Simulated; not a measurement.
# KB3H8: valence-band photoemission

Aim: the valence spectrum of KB3H8 from He I to hard X-rays, and which orbitals make each feature.

Main program and level: unnamed code; DFT, PBE, plane-wave PAW, default files, scalar-relativistic, in the first sound run; inputs show where later runs differ.

## (1) Starting point

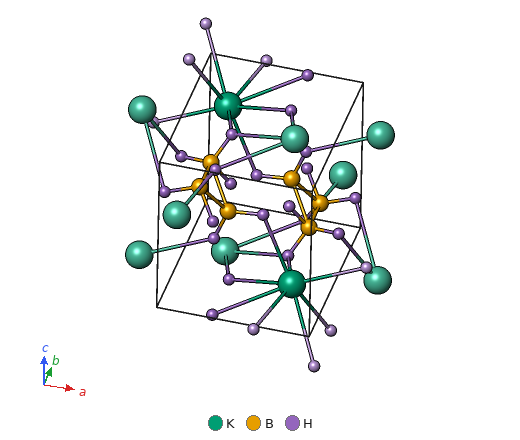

The cell as given, slightly off an axis (potassium teal, boron orange, hydrogen purple). Some periodic images of atoms are drawn too.

## (2) Self-consistent run, DOS and bands

The base run gives the projected DOS, from which the spectra are built. The DOS is taken on a denser mesh than the density.

input.yaml

```yaml
crystal:
  lattice:
    - [5.32299, 0.0, 0.0]
    - [0.0, 8.12797, 0.0]
    - [-0.4496293076, 0.0, 5.5550129431]
  atoms:
    - { symbol: K, position: [0.8, 0.25, 0.1347] }
    - { symbol: K, position: [0.2, 0.75, 0.8653] }
    - { symbol: B, position: [0.6251, 0.75, 0.4488] }
    - { symbol: B, position: [0.3749, 0.25, 0.5512] }
    - { symbol: B, position: [0.2204, 0.36021, 0.7712] }
    - { symbol: B, position: [0.7796, 0.86021, 0.2288] }
    - { symbol: B, position: [0.7796, 0.63979, 0.2288] }
    - { symbol: B, position: [0.2204, 0.13979, 0.7712] }
    - { symbol: H, position: [0.3967, 0.75, 0.427] }
    - { symbol: H, position: [0.6033, 0.25, 0.573] }
    - { symbol: H, position: [0.7155, 0.75, 0.6544] }
    - { symbol: H, position: [0.2845, 0.25, 0.3456] }
    - { symbol: H, position: [0.0086, 0.41359, 0.7329] }
    - { symbol: H, position: [0.9914, 0.91359, 0.2671] }
    - { symbol: H, position: [0.9914, 0.58641, 0.2671] }
    - { symbol: H, position: [0.0086, 0.08641, 0.7329] }
    - { symbol: H, position: [0.3363, 0.41247, 0.9512] }
    - { symbol: H, position: [0.6637, 0.91247, 0.0488] }
    - { symbol: H, position: [0.6637, 0.58753, 0.0488] }
    - { symbol: H, position: [0.3363, 0.08753, 0.9512] }
    - { symbol: H, position: [0.3318, 0.42403, 0.6015] }
    - { symbol: H, position: [0.6682, 0.92403, 0.3985] }
    - { symbol: H, position: [0.6682, 0.57597, 0.3985] }
    - { symbol: H, position: [0.3318, 0.07597, 0.6015] }
kpoints:
  mp_grid: { grid: [6, 4, 6] }
  band_path:
    path:
      - [0.0, 0.0, 0.0]
      - [0.0, 0.5, 0.0]
      - [0.0, 0.5, 0.5]
      - [0.0, 0.0, 0.5]
      - [0.0, 0.0, 0.0]
      - [-0.5, 0.0, 0.5]
      - [-0.5, 0.5, 0.5]
      - [0.0, 0.5, 0.0]
      - [-0.5, 0.5, 0.0]
      - [-0.5, 0.0, 0.0]
    npoints: 6
scf:
  occupations: { method: fermi_dirac, width: 0.05 }
  n_extra_bands: 40
hamiltonian:
  xc: pbe
  pseudopotentials: { kind: paw }
output:
  forces: true
  stress: true
  dos:
    projected:
      site_lists:
        K1: [0, 1]
        B3: [2, 3]
        B5: [4, 5, 6, 7]
        H9: [8, 9]
        H11: [10, 11]
        H13: [12, 13, 14, 15]
        H17: [16, 17, 18, 19]
        H21: [20, 21, 22, 23]
    de: 0.05
    e_range: [-30, 12]
    nscf_kmesh: { grid: [10, 6, 10] }
  fatbands: true
  write_density: true
  write_potential: true
  elf: true
  volumetric_format: npy
```

Launch:

```sh
$ dft run input.yaml --threads 2 --pin off --max-ram 4096MiB --backend cpu --events-out ev --progress --plain --runs-dir out
```

Numbers of over 12 decimals in the logs are rounded to 6 here.

What it wrote:

```text
scf.n_extra_bands = 40 over 26 filled bands (N_el = 52.0): the run solves 66 bands
Engine: dft, x86_64-unknown-linux-gnu
Pseudopotentials: kind: paw
Pseudopotential: K, paw, valence charge 9, recommended cutoff 420 eV (normal), K.paw
Pseudopotential: B, paw, valence charge 3, recommended cutoff 420 eV (normal), B.paw
Pseudopotential: H, paw, valence charge 1, recommended cutoff 420 eV (normal), H.paw
Functional definition: PBE
  parameter kappa = 0.804
  parameter beta = 0.066725
  exchange = pbe_x(kappa = kappa, mu = beta*pi^2/3)
  correlation = pbe_c(beta = beta)
Crystal: 24 atoms, lattice volume = 240.338 Å³
Basis set: ecut = 420 eV, 4693 PW (Γ), exchange–correlation on 72×120×80 points (8 copies of the dense FFT grid, shifted against one another)
Bands: 66, of which v1, the nominal top of the filled ones, is band 26 counted from 1 (25 counted from 0)
Symmetry: 4 space group operations
Space group: P21/m (ITA 11), of the structure as read, at distance tolerance 6.2e-5 Å
k-points: 60 of 144
Non-local potential: K, projectors of the file, l = 0: 3, l = 1: 2, l = 2: 2
Non-local potential: B, projectors of the file, l = 0: 2, l = 1: 2, l = 2: 1
Non-local potential: H, projectors of the file, l = 0: 2, l = 1: 1
PAW form: soft (Blöchl's): semilocal exchange-correlation on the pseudo side does not see the compensation charge
PAW one-centre angular grid: K, 110 points (default); XC on 64 Gauss nodes
PAW one-centre angular grid: B, 110 points (default); XC on 64 Gauss nodes
PAW one-centre angular grid: H, 110 points (default); XC on 64 Gauss nodes
Initial density: superposition of atomic densities (neutral atoms: chi_scale 0, normalization atom), corrected by the library's trained network
Initial wavefunctions: pseudopotential atomic-orbital guess
Functional: x = pbe(κ = 0.804, μ = 0.219515), c = pbe(β = 0.066725)
SCF iter   1: F=—  HF=-4270.464245 eV  |F-HF|=—  |Δ(HF+E_count)|=         —  Δρ=3.17e-3  dr2=2.73e-2  ethr=1.77e-3  ⟨swp⟩=6.0  Hψ=19625  notcnv=0  defer=971
preconditioner: auto → Resta (q_TF=auto, 2.114 Å⁻¹)  ε∞=2.1  [insulator: Δε(μ)=5.965 eV  Ē_g=16.105 eV  σ=0.050 eV  W_gap=1.00  n_scr=36 (ndim 8)  ℏωp=16.6 eV  f_vac=0.025  D(μ)=0.00/eV (n_scr^D=0)  ε∞_Penn≈2.1]
SCF iter   2: F=—  HF=-4270.459462 eV  |F-HF|=—  |Δ(HF+E_count)|=   4.78e-3  Δρ=1.54e-3  dr2=5.95e-3  ethr=5.26e-5  ⟨swp⟩=1.1  Hψ=4566  notcnv=0  defer=1509
SCF iter   3: F=—  HF=-4270.459833 eV  |F-HF|=—  |Δ(HF+E_count)|=   3.71e-4  Δρ=2.30e-4  dr2=1.16e-4  ethr=1.15e-5  ⟨swp⟩=2.2  Hψ=2914  notcnv=0  defer=1509
SCF iter   4: F=—  HF=-4270.459924 eV  |F-HF|=—  |Δ(HF+E_count)|=   9.13e-5  Δρ=7.43e-5  dr2=1.64e-5  ethr=2.23e-7  ⟨swp⟩=2.0  Hψ=3357  notcnv=0  defer=1509
SCF iter   5: F=—  HF=-4270.459899 eV  |F-HF|=—  |Δ(HF+E_count)|=   2.54e-5  Δρ=1.90e-5  dr2=1.01e-6  ethr=3.16e-8  ⟨swp⟩=2.0  Hψ=3010  notcnv=0  defer=1509
SCF iter   6: F=-4270.459900 eV  HF=-4270.459900 eV  |F-HF|=5.95e-8  |Δ(HF+E_count)|=   1.45e-6  Δρ=4.87e-6  dr2=8.55e-8  ethr=1.92e-10  ⟨swp⟩=18.8  Hψ=32563  notcnv=0
SCF 1 converged in 6 iterations: F = -4270.459900 eV  dr2 = 8.55e-8
  greatest PAW one-centre occupation: 0.987 electrons in one spin orbital (limit 2), on the K atom at site 1 (counted from 0), in its partial waves of l = 0
NSCF: frozen V_eff on 55 k-points
NSCF: frozen V_eff on 208 k-points
SCF converged after 6 iterations
Free energy (F): -4270.459900 eV
Harris-Foulkes:  -4270.459900 eV  (|F-HF|=5.95e-8)
Internal energy: -4270.459900 eV  (E = F + TS)
E sigma→0 (E₀):  -4270.459900 eV
Fermi energy:    2.287024 eV
--- Per-component energies (eV) ---
  E_band       = -400.359680
  E_kinetic    = 1027.960786
  E_local      = -2044.602799  (includes V_loc(G=0)·N_el)
  E_nonlocal   = 119.498014
  E_hartree    = 664.244542
  E_xc         = -609.465121
  E_vxc        = -746.785532  (∫ρ·V_xc dr)
  E_paw        = -2044.382670  (= ΣΔE_a)
  E_vpaw       = -84.904365  (= ΣTr[D̂ρ^β])
  E_aug_tail   = -0.021073  (compensation charges beyond the density's cutoff)
  E_ewald      = -1383.691579
  E_smearing   = -0.000000  (= −TS)
  E_closure    = 0.000000  (closes the sum)
  Σ components = -4270.459900   (vs F -4270.459900, Δ=0.00e0)
--- Forces (eV/Å), atoms counted from 1 ---
  atom   1  K     -0.03385026     0.00000000    -0.09618226
  atom   2  K      0.03385026    -0.00000000     0.09618226
  atom   3  B     -0.00330616     0.00000000    -0.05353864
  atom   4  B      0.00330616    -0.00000000     0.05353864
  atom   5  B      0.01423254     0.01443216     0.03109402
  atom   6  B     -0.01423254     0.01443216    -0.03109402
  atom   7  B     -0.01423254    -0.01443216    -0.03109402
  atom   8  B      0.01423254    -0.01443216     0.03109402
  atom   9  H      0.03191207     0.00000000    -0.02584835
  atom  10  H     -0.03191207    -0.00000000     0.02584835
  atom  11  H     -0.01879006    -0.00000000     0.04490254
  atom  12  H      0.01879006     0.00000000    -0.04490254
  atom  13  H     -0.05152481    -0.00910473    -0.01879708
  atom  14  H      0.05152481    -0.00910473     0.01879708
  atom  15  H      0.05152481     0.00910473     0.01879708
  atom  16  H     -0.05152481     0.00910473    -0.01879708
  atom  17  H     -0.01077312    -0.01206263    -0.02305112
  atom  18  H      0.01077312    -0.01206263     0.02305112
  atom  19  H      0.01077312     0.01206263     0.02305112
  atom  20  H     -0.01077312     0.01206263    -0.02305112
  atom  21  H      0.01705441    -0.00951753     0.00613474
  atom  22  H     -0.01705441    -0.00951753    -0.00613474
  atom  23  H     -0.01705441     0.00951753    -0.00613474
  atom  24  H      0.01705441     0.00951753     0.00613474
  max |Σ_I F_I| component: 3.47e-18 eV/Å
--- Stress (GPa, compression-positive) ---
        0.527819      -0.000000       0.114890
       -0.000000       0.463914      -0.000000
        0.114878      -0.000000       0.778262
  P = ⅓ Tr σ = 0.5900 GPa (5.900 kbar)
--- Band table (eV; the first three rows and the last of 60) ---
  k-point 0: bands = [... 22 lower, -1.5957, -1.3159, -1.0649, -0.8087, 5.4869, 5.7787, 6.0109, 6.0899, ... 36 higher]
  k-point 1: bands = [... 22 lower, -1.5421, -1.2777, -1.0690, -0.8689, 5.5285, 5.7355, 6.0446, 6.2721, ... 36 higher]
  k-point 2: bands = [... 22 lower, -1.4117, -1.2000, -1.0307, -1.0196, 5.6276, 5.7601, 5.9270, 6.3384, ... 36 higher]
  k-point 59: bands = [... 22 lower, -1.0932, -1.0932, -0.9525, -0.9525, 5.2796, 5.2796, 6.6702, 6.6702, ... 36 higher]
```

Elapsed: 2.3 min, on 2 threads of AMD EPYC 7R43, shared host; peak memory 1.9 GiB; 4.6 min of CPU time.

This step gave:

- free energy: -4270.4599 eV
- Fermi energy: 2.287 eV
- symmetry operations: 4
- pressure: 0.5900 GPa
- gap on the k-mesh: 5.941 eV
- zero of energy: valence-band maximum
- share of occupied states in no projected shell: 0.0091 of the occupied states in the window
- gap on the path: 5.936 eV
- least direct gap on the path: 6.045 eV
- valence top on path: 0 eV

Electronic bands along the path, in eV, zero at the valence-band maximum; v1 is the highest filled band, c1 the lowest empty one:

```
point     v4     v3     v2     v1    c1    c2
    Γ  -0.93  -0.65  -0.40  -0.15  6.15  6.44
    Z  -0.55  -0.55  -0.48  -0.48  6.31  6.31
    D  -0.62  -0.62  -0.23  -0.23  6.25  6.25
    B  -0.62  -0.51  -0.50  -0.30  6.38  6.45
    Γ  -0.93  -0.65  -0.40  -0.15  6.15  6.44
    A  -0.47  -0.38  -0.34   0.00  6.04  6.31
    E  -0.43  -0.43  -0.29  -0.29  5.94  5.94
    Z  -0.55  -0.55  -0.48  -0.48  6.31  6.31
   C2  -0.76  -0.76  -0.17  -0.17  6.33  6.33
   Y2  -0.78  -0.51  -0.40  -0.31  6.06  6.32
```

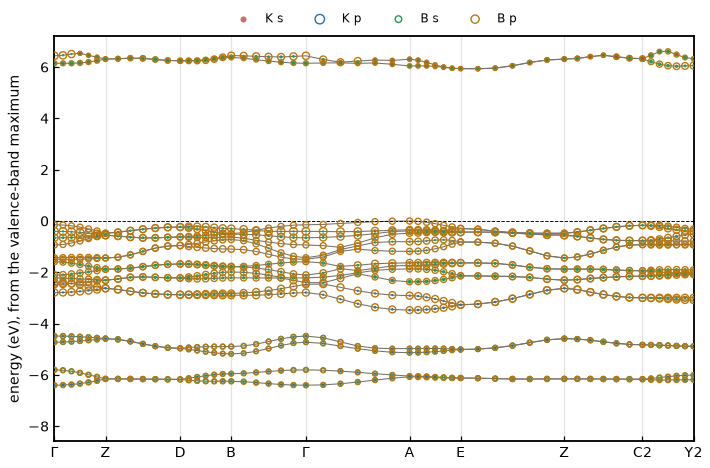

Electronic bands along the path; dots are coloured as in the legend, and their area grows with the weight.

The DOS has structure finer than the step of the table below, so its rows give means over 2 eV, whole bins alone (the curve runs from -13.0 to 14.5 eV). Peaks (eV: height): total -11.5: 120, -9.3: 19.4, -2.2: 14.9; B 2p -3.0: 5.77, -2.2: 7.48, -1.7: 7.25, -0.4: 9.20; H 1s -9.3: 6.48, -2.2: 6.36, -1.8: 5.81, -1.0: 5.63; K 3p -11.5: 118; B 2s -9.3: 9.23, -6.2: 2.85, -4.9: 3.61.

* holds the states left over by the projection beside any projected weight of its own. The DOS by E, zero at the valence-band maximum; means over each step; values in states/eV/cell:

```
E (eV)  total   B 2p   H 1s  K 3p    B 2s   K 4p*     K 4s
   -10   2.00  0.293  0.670     0   0.951  0.0647   0.0221
    -8      0      0      0     0       0       0        0
    -6   2.40  0.759  1.000     0   0.564  0.0667   0.0119
    -4   2.47  0.960  0.974     0   0.468  0.0564   0.0148
    -2   6.24   3.27   2.69     0   0.151  0.0957   0.0365
     0   4.88   2.67   2.11     0  0.0591  0.0363  0.00577
     2      0      0      0     0       0       0        0
     4      0      0      0     0       0       0        0
     6   3.64   1.19  0.831     0   0.325   0.772    0.521
     8   8.53   1.82   1.48     0   0.548    3.91    0.774
    10   9.78   1.16  0.967     0   0.416    7.08    0.159
    12   7.99   1.29   1.22     0   0.422    4.96   0.0895
```

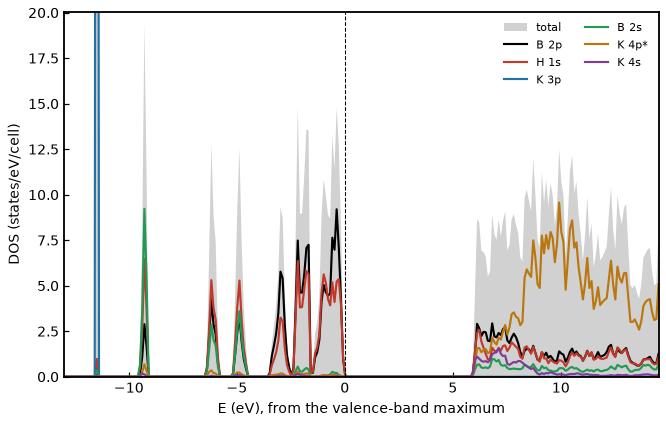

DOS against E. The peaks of deep states run off the scale.

This run's widths, added to any smearing of the DOS itself: Gaussian 0.35 eV, Lorentzian 0.1 eV plus 0.08 an eV of depth. Table of intensity by binding energy, zero at the valence-band maximum; values in % of the maximum within 13 eV:

```
binding energy (eV)  21.2 eV  40.8 eV  1486.7 eV  2984.3 eV  9251.7 eV
                  0     31.0     30.5      0.484      0.441      0.471
                  2     77.4     77.8       1.60       1.59       2.10
                  4     7.67     9.01      0.959      0.975       1.14
                  6     28.2     34.2       3.14       3.21       3.97
                  8     3.44     5.73       2.76       2.79       2.96
                 10     6.12     13.9       13.0       13.0       13.4
                 12        -     21.6       53.6       53.6       53.6
```

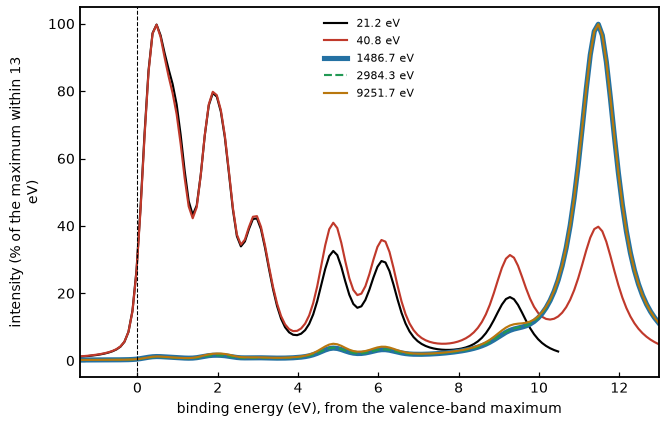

Intensity, plotted against binding energy.

Maxima picked by a test of local sharpness, so broad peaks and shoulders can be missing; peaks within 0.45 eV of a curve's cut are left out. Valence peaks, by row:

```
photon energy (eV)  binding energy (eV)  height (% of the maximum within 13 eV)  main shell  its share (%)
              21.2                9.252                                   18.87        H 1s          50.52
              21.2                6.102                                   29.75        H 1s          52.63
              21.2                4.902                                   32.59        H 1s          54.11
              21.2                2.952                                   42.61        B 2p          58.19
              21.2                1.902                                   79.67        B 2p          49.83
              21.2               0.4522                                     100        B 2p          54.74
              40.8                11.45                                   39.84        K 3p          93.23
              40.8                9.302                                   31.39        B 2s           55.7
              40.8                6.102                                   36.03        H 1s          34.22
              40.8                4.902                                   40.97        B 2s          37.68
              40.8                2.952                                   43.29        B 2p          65.45
              40.8                1.902                                   80.05        B 2p          56.66
              40.8               0.4522                                     100        B 2p          62.55
              1487                11.45                                     100        K 3p          99.78
              2984                11.45                                     100        K 3p          99.76
              9252                11.45                                     100        K 3p          99.66
              9252                6.102                                   4.161        B 2s          71.67
              9252                4.902                                   5.025        B 2s          80.01
```

The intensity has structure finer than the step of the table below, so its rows give means over 1 eV, whole bins alone (the curve runs from -13.0 to 1.42 eV). Peaks (eV: height): B K -6.1: 18.3, -3.0: 44.4, -1.9: 68.5, -0.4: 98.6; B K, E along x -3.0: 79.6, -1.8: 64.7, -1.0: 105; B K, E along y -6.1: 45.7, -1.9: 47.0, -0.5: 179; B K, E along z -4.9: 31.7, -3.0: 49.2, -1.9: 98.1, -0.7: 55.3.

Shapes are the site's partial DOS without matrix elements, which overweights lines from ligand s bands. Intensity against emission energy less the core level's binding energy, zero at the valence-band maximum; means over each step; values in % of the unpolarised maximum:

```
emission energy less the core level's binding energy (eV)    B K  B K, E along x  B K, E along y  B K, E along z
                                                      -12  0.664           0.608           0.734           0.649
                                                      -11  0.973           0.862            1.02            1.03
                                                      -10   2.36            1.91            1.99            3.18
                                                       -9   4.53            3.62            3.80            6.18
                                                       -8   1.48           0.973            1.96            1.51
                                                       -7   3.61            1.13            7.98            1.72
                                                       -6   13.4            3.22            31.6            5.35
                                                       -5   12.7            11.8            5.14            21.1
                                                       -4   6.24            8.52            1.84            8.35
                                                       -3   31.2            53.6            4.74            35.2
                                                       -2   52.7            48.3            36.8            73.0
                                                       -1   54.4            72.4            47.9            42.9
                                                        0   37.6            31.9            57.6            23.3
```

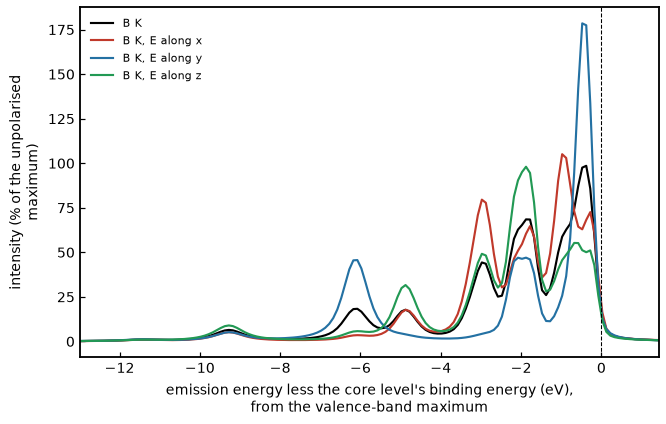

Intensity against emission energy less the core level's binding energy.

The broadened DOS, unweighted empty DOS has structure finer than the step of the table below, so its rows give means over 1 eV, whole bins alone (the curve runs from -0.927 to 14.0 eV). Peaks (eV: height): 10.6: 10.1, 12.7: 8.73.

Broadened DOS, unweighted empty DOS against E, zero at the valence-band maximum; means over each step:

```
E (eV)  broadened DOS, unweighted empty DOS (states/eV/cell)
     4                                                     0
     5                                               0.00848
     6                                                  3.72
     7                                                  7.61
     8                                                  8.30
     9                                                  9.62
    10                                                  9.90
    11                                                  8.65
    12                                                  7.65
    13                                                  7.42
```

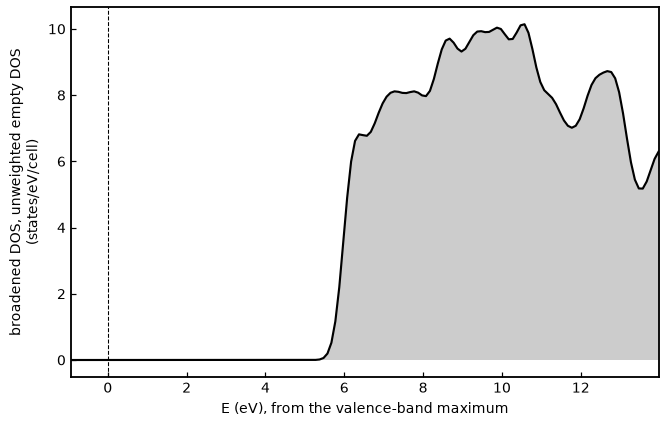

Broadened DOS, unweighted empty DOS, plotted against E.

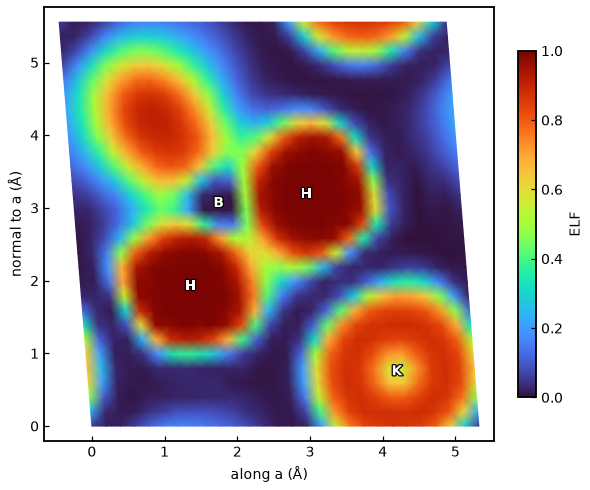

ELF in the ac plane at fractional y = 0.250, with atoms of K and B and H within 0.2 Å of it. It is the smooth field of the valence electrons, not physical close to the nuclei.

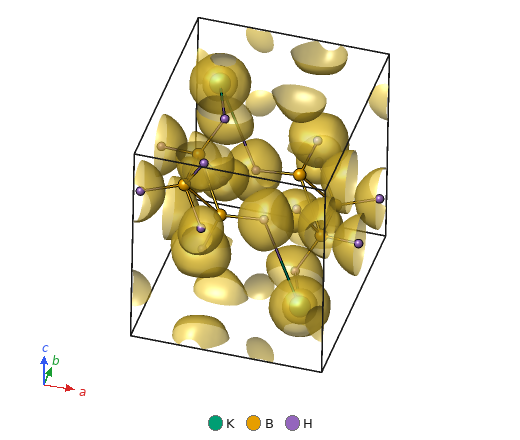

Surface of ELF = 0.85.

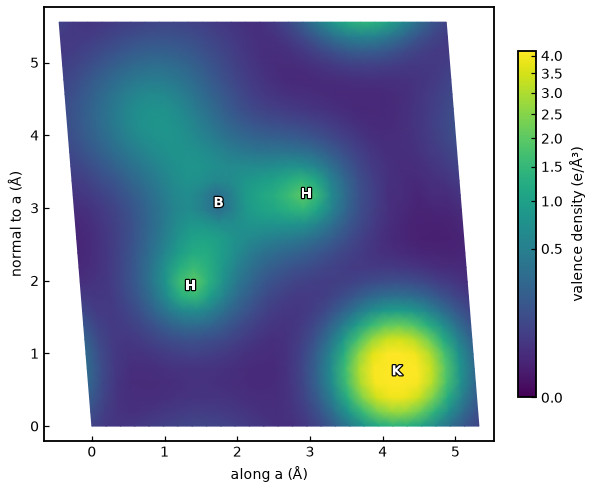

Valence density in the ac plane at fractional y = 0.250, with atoms of K and B and H within 0.2 Å of it. It is the smooth field of the valence electrons, not physical close to the nuclei. The colour scale is stretched toward low values.

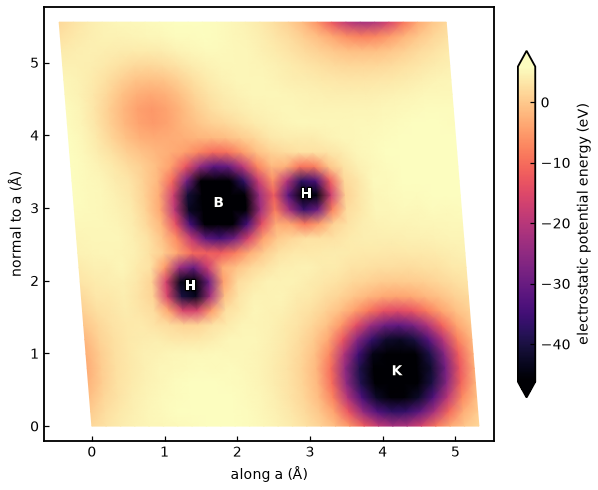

Electrostatic potential energy in the ac plane at fractional y = 0.250, with atoms of K and B and H within 0.2 Å of it. With pseudopotentials it is smooth inside the atoms' cores, unlike the true potential.

Recipe: projected DOS times atomic cross section and asymmetry factor (linear light, 54.7° from the polarisation), occupied states only, Fermi edge at 20 K, a Lorentzian width of 0.1 eV growing by 0.08 eV per eV of binding energy, and a resolution of 0.35 eV. Curves are cut 10 eV under the photon energy, above any shell that the free atom's threshold puts out of reach, or at the lower edge of the window: 10.5 eV at 21.2 eV, 13 eV at 40.8 eV, 13 eV at 1486.7 eV, 13 eV at 2984.3 eV and 13 eV at 9251.7 eV. A star in tables and legends marks shells that hold the states left over by the projection (0.9 % of the filled ones), a stand-in for orbitals that the files don't project on. Matrix elements of the solid and inelastic losses aren't modelled, nor non-dipole terms, which matter above 3 keV.

Share of each shell in the spectrum's area (%), by photon energy:

```
shell  21.2 eV  40.8 eV  1486.7 eV  2984.3 eV  9251.7 eV
 B 2s      6.1     14.7        6.1        6.4        8.3
 B 2p     44.8     39.6        0.4        0.2        0.1
 H 1s     49.1     30.0        0.4        0.3        0.3
 K 3p      0.0     15.6       92.8       92.7       90.4
```

Cross sections used, in Mb an electron:

```
shell  21.2 eV  40.8 eV  1486.7 eV  2984.3 eV  9251.7 eV
 B 2s     0.80     0.48     1.4e-4     1.8e-5     5.0e-7
 B 2p      1.6     0.36     2.4e-6     1.5e-7     1.4e-9
 H 1s      1.9     0.29     3.0e-6     2.9e-7     6.0e-9
 K 3p        -     0.19     8.2e-4     9.8e-5     2.1e-6
```

At this level the gap is 5.94 eV on the path.

(Part 1 of 2 ends here.)

[Logs are printed without paths, hosts, clocks, repeated set-up lines and the standing remarks that a program may print on its own settings, such as how far it seeks lower states.]

[Hosts, paths, dates, database ids (printed as entryN), source tags and the programs' standing remarks are cut or masked in the printed files.]

[Maps of the electrostatic potential energy from the program leave out the sawtooth potential of an applied field or a dipole correction, so their vacuum need not be flat; work functions include it.]

[Peak lists hold at most the 14 tallest peaks of each spectrum; further lines can be left out.]
